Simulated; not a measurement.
# EuAl2Ge2: the Hubbard U worked by hand

What arithmetic lies between the response of the shell of EuAl2Ge2 and its U?

Calculated with an electronic-structure code; PBE, U by linear response; plane waves, U on orthogonalised atomic orbitals unless named otherwise, collinear spin, no spin–orbit coupling.

## 1. The structure

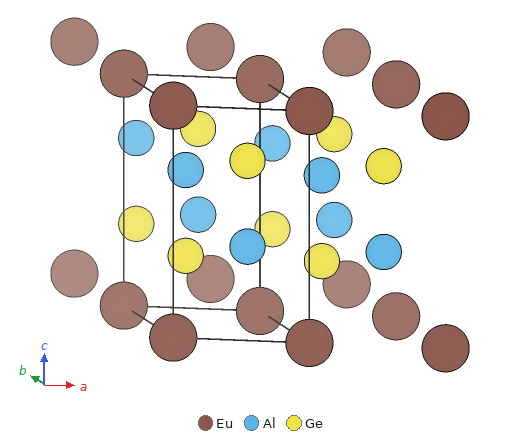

The starting structure, seen slightly off an axis (europium brown, aluminium blue, germanium yellow). 2×2×1 cells are drawn. Some periodic images of atoms are drawn too.

## 2. The response run

input.yaml reads:

```yaml
crystal:
  lattice:
    - [4.214, 0.0, 0.0]
    - [-2.107, 3.649431052, 0.0]
    - [0.0, 0.0, 7.32]
  atoms:
    - { symbol: Eu, position: [0.0, 0.0, 0.0], spin: 7.6 }
    - { symbol: Al, position: [0.333333333, 0.666666667, 0.6383] }
    - { symbol: Al, position: [0.666666667, 0.333333333, 0.3617] }
    - { symbol: Ge, position: [0.333333333, 0.666666667, 0.2684] }
    - { symbol: Ge, position: [0.666666667, 0.333333333, 0.7316] }
magnetization:
  spin_polarized: true
kpoints:
  mp_grid: { grid: [8, 8, 4] }
hamiltonian:
  xc: pbe
  hubbard:
    sites: [{ species: Eu, l: f, u_eff: linear-response }]
    projectors: ortho-atomic
    lr: { qmesh: [2, 2, 1] }
scf:
  occupations: { method: fermi_dirac, width: 0.1 }
output:
  eigenvalues: true
```

Launch:

```bash
> dft run input.yaml --threads 4 --pin off --max-ram 8192MiB --backend cpu --events-out ev --progress --plain --runs-dir out
```

Numbers of over 12 decimals in the logs are rounded to 6 here.

The log of the run:

```text
Engine: dft, aarch64-unknown-linux-gnu
Pseudopotentials: kind: paw
Pseudopotential: Eu, paw, valence charge 17, recommended cutoff 420 eV (normal), Eu.paw
Pseudopotential: Al, paw, valence charge 3, recommended cutoff 420 eV (normal), Al.paw
Pseudopotential: Ge, paw, valence charge 14, recommended cutoff 420 eV (normal), Ge.paw
Functional definition: PBE
  parameter kappa = 0.804
[...]
k-point 0 ↑: bands = [... 22 lower, 6.7648, 6.8419, 7.6050, 7.6050, 9.0361, 9.3818, 9.3818, 9.9594, ... 6 higher]
  k-point 1 ↑: bands = [... 22 lower, 6.7674, 6.8418, 7.7882, 7.7882, 8.0059, 8.9411, 8.9411, 9.2375, ... 6 higher]
  k-point 2 ↑: bands = [... 22 lower, 6.7699, 6.8418, 6.9135, 8.2284, 8.2284, 8.3228, 8.3228, 9.2190, ... 6 higher]
  k-point 34 ↓: bands = [... 22 lower, 10.3765, 10.6504, 12.1657, 13.1058, 13.3522, 14.2196, 14.6941, 14.7523, ... 6 higher]
Occupation matrices written to <dir>
[key lines of the parts left out:]
SCF converged after 17 iterations
Magnetization: 7.0287 μB (29.0143 up, 21.9857 down)
Free energy (F): -18433.197687 eV
Fermi energy:    8.985397 eV
```

Run time: 75 s. Hardware: 4 threads of Arm Neoverse V2, shared host; peak memory 1.4 GiB.

The cell holds one Eu shell, so at each wavevector the bare response χ₀ and the screened one χ are single numbers (electrons per eV of shift):

| q (fractions) | weight | χ₀ | χ |
| --- | --- | --- | --- |
| 0 0 0 | 0.25 | -0.5041 | -0.1154 |
| 0 -0.5 0 | 0.75 | -1.235 | -0.1267 |

## 3. U from the wavevectors

In the supercell that the mesh stands for, the matrices χ₀ and χ are diagonal in q. The on-site element of χ₀⁻¹ − χ⁻¹ is then the weighted mean of 1/χ₀(q) − 1/χ(q):

| q | 1/χ₀ | 1/χ | difference (eV) | × weight |
| --- | --- | --- | --- | --- |
| 0 0 0 | -1.984 | -8.666 | 6.682 | 1.670 |
| 0 -0.5 0 | -0.810 | -7.893 | 7.083 | 5.312 |

The sum is U = 6.98 eV.

## 4. Summary of results

```
U by hand                          : 6.98 eV
the program's plain matrix element : 6.98 eV
the U that it reports              : 7.07 eV
```

What this shows: The hand sum gives 6.98 eV against the program's plain element of 6.98 eV; it reports 7.07 eV, after a correction for the finite mesh. The point q = 0 alone, where all images are shifted together, would give 6.68 eV. Inverting the averaged responses instead, 1/⟨χ₀⟩ − 1/⟨χ⟩ = 7.12 eV, leaves out how a shift on one site moves its neighbours. U belongs to the state on which the response was measured and to the projectors (ortho-atomic); the state printed in the log is the closing SCF at the computed U.

1 further run of the session is left out of this account and of its counts and ranges: runs hit by known faults of a program or its files, repeats, responses too ill-conditioned to give a U, cells squeezed past sense, harmless faults, or fits whose shells could not be counted again from the structure.

[Logs and program files are shortened in this print: banners, set-up blocks, solver, clock and traceback lines can be left out without a mark of their own.]

[Logs are printed without paths, hosts, clocks, repeated set-up lines and the standing remarks that a program may print on its own settings, such as how far it seeks lower states.]

[Hosts, paths, dates, database ids (printed as entryN), source tags and the programs' standing remarks are cut or masked in the printed files.]

[Where a cell is said to come from a database of computed structures, the database is the Materials Project.]
